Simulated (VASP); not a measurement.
# Which native defect does PbO2 form most easily?, part 5 of 5

Wanted: a map of the native defects of PbO2, all in one supercell and at one level. The start is a computed cell from the Materials Project.

VASP 6.6.1, plane waves and PAW; the level of theory is named at each step.

So far, formation energy of the neutral defect (eV): step 8 (this defect's formation energies, element Pb, defect Pb …) 10.1; step 11 (Pb16O31, element O, defect O vacancy) 0.765.

### 12. The defect cell, 48 atoms, defect Pb on the O site, largest residual force so far 0.036

This step: PBE; plane waves and PAW (Pb, O) (VASP 6.6.1).

System of this step: Pb17O31. The cell holds 48 atoms: 17 Pb and 31 O. Its edges and angles: a = 7.986 Å, b = 15.972 Å, c = 7.986 Å, α = 100.8°, β = 100.8°, γ = 128.8°. It derives from PbO2. Nearest the centre at fractional (0.346, 0.173, 0.692): Pb17 at 0.00 Å, Pb5 at 2.21 Å, Pb1 at 2.21 Å, Pb10 at 2.22 Å, O41 at 2.77 Å, O32 at 3.13 Å, O27 at 3.13 Å, O35 at 3.13 Å.

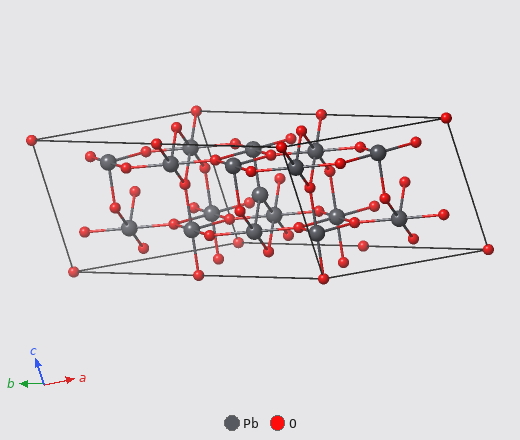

The cell of this step (lead dark grey, oxygen red). Bonds to atoms that aren't drawn are left out. Some periodic images of atoms are drawn too.

Input file INCAR:

```
SYSTEM = Pb17O31
PREC = Normal
ENCUT = 400
EDIFF = 1E-05
NELM = 120
ISMEAR = 1
SIGMA = 0.2
LREAL = Auto
ALGO = Fast
GGA = PE
NBANDS = 160
LORBIT = 11
LWAVE = False
LCHARG = .TRUE.
KPAR = 4
NCORE = 2
LASPH = .TRUE.
IBRION = 2
NSW = 50
ISIF = 2
EDIFFG = -0.03
POTIM = 0.4
MAXMIX = 40
ISYM = 2
```

Input file POSCAR:

```
Pb17O31
1.0
   -5.0922722699      5.0922722699      3.4513521104
   10.1845445398    -10.1845445398      6.9027042208
    5.0922722699      5.0922722699     -3.4513521104
Pb O
17 31
Direct
    0.5000000000      0.2500000000      0.5000000000
    0.0000000000      0.5000000000      0.5000000000
    0.0000000000      0.2500000000      0.0000000000
    0.5000000000      0.7500000000      0.5000000000
    0.0000000000      0.0000000000      0.5000000000
    0.5000000000      0.5000000000      0.0000000000
    0.0000000000      0.7500000000      0.0000000000
    0.5000000000      0.0000000000      0.0000000000
    0.0000000000      0.0000000000      0.0000000000
    0.5000000000      0.2500000000      0.0000000000
    0.5000000000      0.0000000000      0.5000000000
    0.0000000000      0.5000000000      0.0000000000
    0.5000000000      0.7500000000      0.0000000000
    0.0000000000      0.2500000000      0.5000000000
    0.5000000000      0.5000000000      0.5000000000
    0.0000000000      0.7500000000      0.5000000000
    0.3460020800      0.1730010400      0.6920041600
    0.8460020800      0.4230010400      0.6920041600
    0.8460020800      0.1730010400      0.1920041600
    0.3460020800      0.6730010400      0.6920041600
    0.8460020800      0.9230010400      0.6920041600
    0.3460020800      0.4230010400      0.1920041600
    0.8460020800      0.6730010400      0.1920041600
    0.3460020800      0.9230010400      0.1920041600
    0.3460020800      0.3269989600      0.5000000000
    0.8460020800      0.5769989600      0.5000000000
    0.8460020800      0.3269989600      0.0000000000
    0.3460020800      0.8269989600      0.5000000000
    0.8460020800      0.0769989600      0.5000000000
    0.3460020800      0.5769989600      0.0000000000
    0.8460020800      0.8269989600      0.0000000000
    0.3460020800      0.0769989600      0.0000000000
    0.6539979200      0.1730010400      0.5000000000
    0.1539979200      0.4230010400      0.5000000000
    0.1539979200      0.1730010400      0.0000000000
    0.6539979200      0.6730010400      0.5000000000
    0.1539979200      0.9230010400      0.5000000000
    0.6539979200      0.4230010400      0.0000000000
    0.1539979200      0.6730010400      0.0000000000
    0.6539979200      0.9230010400      0.0000000000
    0.1539979200      0.0769989600      0.3079958400
    0.6539979200      0.3269989600      0.3079958400
    0.6539979200      0.0769989600      0.8079958400
    0.1539979200      0.5769989600      0.3079958400
    0.6539979200      0.8269989600      0.3079958400
    0.1539979200      0.3269989600      0.8079958400
    0.6539979200      0.5769989600      0.8079958400
    0.1539979200      0.8269989600      0.8079958400
```

Input file KPOINTS:

```
Automatic mesh
0
Gamma
4 4 4
0 0 0
```

Potentials, in the order of the species: Pb and O (PBE family, release 64).

Command:

```sh
$ mpirun -np 8 vasp_std
```

The log of the run:

```text
[... set-up lines as in an earlier step ...]
 entering main loop
       N       E                     dE             d eps       ncg     rms          rms(c)
DAV:   1     0.170100305181E+04    0.17010E+04   -0.10299E+05 11536   0.115E+03
DAV:   2    -0.117653854585E+03   -0.18187E+04   -0.17695E+04 14528   0.283E+02
DAV:   3    -0.288482309089E+03   -0.17083E+03   -0.16756E+03 13256   0.964E+01
DAV:   4    -0.292239413695E+03   -0.37571E+01   -0.37285E+01 13488   0.145E+01
[...]
RMM:  15    -0.243030471767E+03   -0.15372E-04   -0.42237E-04 12044   0.388E-02    0.463E-02
RMM:  16    -0.243030475064E+03   -0.32971E-05   -0.12719E-04 11186   0.169E-02    0.216E-02
RMM:  17    -0.243030473563E+03    0.15012E-05   -0.26449E-05  7577   0.106E-02
   1 F= -.24303047E+03 E0= -.24303326E+03  d E =-.243030E+03
[... from here on, the cycles between the ionic steps are left out ...]
   2 F= -.23839007E+03 E0= -.23838559E+03  d E =0.464040E+01
   3 F= -.24964026E+03 E0= -.24963596E+03  d E =-.660978E+01
   4 F= -.25042258E+03 E0= -.25041942E+03  d E =-.782324E+00
   5 F= -.25043373E+03 E0= -.25043039E+03  d E =-.793473E+00
   6 F= -.25107819E+03 E0= -.25107426E+03  d E =-.644460E+00
   7 F= -.25121966E+03 E0= -.25121564E+03  d E =-.785931E+00
   8 F= -.25144754E+03 E0= -.25144334E+03  d E =-.227880E+00
   9 F= -.25152548E+03 E0= -.25152074E+03  d E =-.305815E+00
  10 F= -.25153044E+03 E0= -.25152583E+03  d E =-.310780E+00
  11 F= -.25166593E+03 E0= -.25166094E+03  d E =-.135483E+00
  12 F= -.25173073E+03 E0= -.25172538E+03  d E =-.200287E+00
  13 F= -.25183087E+03 E0= -.25182556E+03  d E =-.100145E+00
  14 F= -.25202117E+03 E0= -.25201614E+03  d E =-.290438E+00
[...]
hard stop encountered!  aborting job ...
[...]
soft stop encountered!  aborting job ...
  15 F= -.25194885E+03 E0= -.25194501E+03  d E =-.115224E-01
 deleting file STOPCAR
```

The job ended after 51 min (8 MPI ranks of Intel Xeon Platinum 8124M at 3.00GHz (Skylake/Cascade Lake), shared host; peak memory 7.2 GiB).

The stop cut the electronic loop of the last step short, so that step is set aside; the step before it may be unsound too where the loop had begun to diverge.

The run met its time limit with a largest force of 0.99 eV/Å at its last finished step, so it is continued.

### 13. Going on with the relaxation, 48 atoms, defect Pb on the O site

Edit INCAR of step 12 so:

```diff
@@ -21,3 +21,3 @@
 EDIFFG = -0.03
-POTIM = 0.4
+POTIM = 0.25
 MAXMIX = 40
```

Input file POSCAR:

```
Pb17O31
1.0
   -5.0922722699      5.0922722699      3.4513521104
   10.1845445398    -10.1845445398      6.9027042208
    5.0922722699      5.0922722699     -3.4513521104
Pb O
17 31
Direct
    0.5089348231      0.2557494623      0.4692310088
    0.0426393126      0.5228849327      0.5386460910
    0.9997950165      0.2508076920      0.9992330702
    0.4935666402      0.7454851229      0.5000986646
    0.9265105721      0.9619974495      0.4293831341
    0.5021798701      0.5011335305      0.0012305160
    0.9988246899      0.7488295304      0.9993859090
    0.4974350376      0.9983975674      0.9973864660
    0.9922195007      0.9951760461      0.9877683434
    0.5465769720      0.2737075113      0.0717363890
    0.5019142686      0.9971178524      0.4985630715
    0.0009983190      0.5014154828      0.9983186927
    0.4932964638      0.7464839544      0.9944116081
    0.9973362145      0.2525656957      0.4997255954
    0.5003948178      0.5016798636      0.5013865232
    0.0005342325      0.7488063342      0.5004619916
    0.3251666018      0.1623897552      0.7151320596
    0.8571317858      0.4282655173      0.6964109612
    0.8415090663      0.1734143540      0.1919519239
    0.3724595564      0.6860439437      0.7033778891
    0.8334076855      0.9169660032      0.6805445395
    0.3502688903      0.4220140634      0.1935339469
    0.8484167241      0.6747301881      0.1939570144
    0.3454769401      0.9226967821      0.1921175050
    0.3469778483      0.3266272125      0.5021476764
    0.8462988507      0.5775665290      0.4986267088
    0.8398998582      0.3247332728      0.9893686576
    0.3455359313      0.8248092667      0.5003469645
    0.8575105662      0.0785557034      0.5057170667
    0.3449991634      0.5754154115      0.9958032159
    0.8433284330      0.8255786726      0.0058755954
    0.3478282930      0.0786467149      0.9957421501
    0.6491941704      0.1726297214      0.5035469106
    0.1563006601      0.4255511013      0.4978622769
    0.1557962585      0.1731161714      0.9952588494
    0.6544742072      0.6738259587      0.4996009165
    0.1562521793      0.9266841410      0.5061828197
    0.6481006101      0.4198686249      0.9896914402
    0.1526719565      0.6735544232      0.9962822410
    0.6524781768      0.9217839915      0.0053533639
    0.1460139023      0.0731830072      0.2930930014
    0.7210950725      0.3600444553      0.3422158052
    0.6468741813      0.0787655089      0.8056257598
    0.1542853391      0.5768973662      0.3135723804
    0.5911346687      0.7958913599      0.2830472520
    0.1603352861      0.3243004614      0.8061303638
    0.6534312116      0.5772841546      0.8075148687
    0.1521891743      0.8259281343      0.8074008009
```

KPOINTS is that of step 12.

Command:

```sh
$ mpirun -np 8 vasp_std
```

The log of the run:

```text
[... set-up lines as in an earlier step ...]
 entering main loop
       N       E                     dE             d eps       ncg     rms          rms(c)
DAV:   1     0.169139925693E+04    0.16914E+04   -0.10298E+05 11536   0.115E+03
DAV:   2    -0.125321106483E+03   -0.18167E+04   -0.17652E+04 14520   0.283E+02
DAV:   3    -0.296761399016E+03   -0.17144E+03   -0.16802E+03 13280   0.965E+01
DAV:   4    -0.300601934600E+03   -0.38405E+01   -0.38100E+01 13560   0.146E+01
[...]
RMM:  15    -0.252021153553E+03    0.12591E-04   -0.94648E-04 11717   0.607E-02    0.402E-02
RMM:  16    -0.252021161329E+03   -0.77767E-05   -0.18725E-04 11045   0.235E-02    0.207E-02
RMM:  17    -0.252021164831E+03   -0.35017E-05   -0.38757E-05  8463   0.101E-02
   1 F= -.25202116E+03 E0= -.25201614E+03  d E =-.252021E+03
[... from here on, the cycles between the ionic steps are left out ...]
   2 F= -.25212848E+03 E0= -.25212357E+03  d E =-.107317E+00
   3 F= -.25216526E+03 E0= -.25216048E+03  d E =-.144094E+00
   4 F= -.25224463E+03 E0= -.25224019E+03  d E =-.793707E-01
   5 F= -.25244936E+03 E0= -.25244596E+03  d E =-.284100E+00
   6 F= -.25269505E+03 E0= -.25269338E+03  d E =-.529790E+00
   7 F= -.25245916E+03 E0= -.25245762E+03  d E =-.293898E+00
   8 F= -.25273000E+03 E0= -.25272878E+03  d E =-.564740E+00
   9 F= -.25278135E+03 E0= -.25278007E+03  d E =-.513542E-01
  10 F= -.25292543E+03 E0= -.25292383E+03  d E =-.195431E+00
[...]
hard stop encountered!  aborting job ...
[...]
soft stop encountered!  aborting job ...
  11 F= -.25315904E+03 E0= -.25315617E+03  d E =-.859826E-02
 deleting file STOPCAR
```

Elapsed: 38 min, on 8 MPI ranks; peak memory 7.2 GiB.

The run was stopped at its time limit, and its numbers are not used.

### 14. All defects in both limits

This step: native point defects, PBE; plane waves and PAW (VASP 6.6.1).

No new run; the numbers come from the runs before.

Neutral cells; the limits come from the host's formation enthalpy alone. Formation energies:

```tsv
defect	charge	formation energy, Pb-rich (eV)	formation energy, O-rich (eV)
Pb vacancy	0	10.08	7.444
O vacancy	0	-0.552	0.765
```

These relaxations stopped short of the force threshold, so any energy given for them is an upper bound: O vacancy at charge 0; Pb vacancy at charge 0.

### 15. What came out

| Quantity | Value |
| --- | --- |
| host formation enthalpy | -0.878 eV/atom |

**Reading.** In the Pb-rich limit the cheapest defect is the O vacancy, at -0.55 eV. A negative value means that the stoichiometric crystal is not stable at this limit, which then lies outside its range. In the O-rich limit the cheapest defect is the O vacancy, at 0.77 eV. Not obtained, since the runs crashed, ran out of time or did not converge: Pb on the O site, charge 0; O on the Pb site, charge 0; interstitial Pb, charge 0. The supercell of 48 atoms is small. Potential shifts are not applied, only the charges listed were run, and a negative energy can also mean that the host's structure gives way. Each defect was run on one site, no other kinds were tried, and all belong to one structure, the phase of space group P4_2/mnm. Semilocal functionals overbind O2, which shifts every energy that exchanges oxygen. The limits are set by the pure elements; where other compounds of the two lie between, the true range is narrower and the order of defects can differ. A relaxation stopped short of its threshold, at a residual force of 0.04 eV/Å, so the energy of that state, where it is used, is an upper bound.

[Lines on the potential files, build, host, timing and source positions are cut from VASP's logs without a mark.]

[Logs are printed without paths, hosts, clocks, repeated set-up lines and the standing remarks that a program may print on its own settings, such as how far it seeks lower states.]

[Hosts, paths, dates, database ids (printed as entryN), source tags and the programs' standing remarks are cut or masked in the printed files.]

[Runs that stopped without an error message from VASP are left out.]

[In band tables of VASP the shares of atoms and orbitals are scaled to a sum of 1 inside the atoms' spheres.]
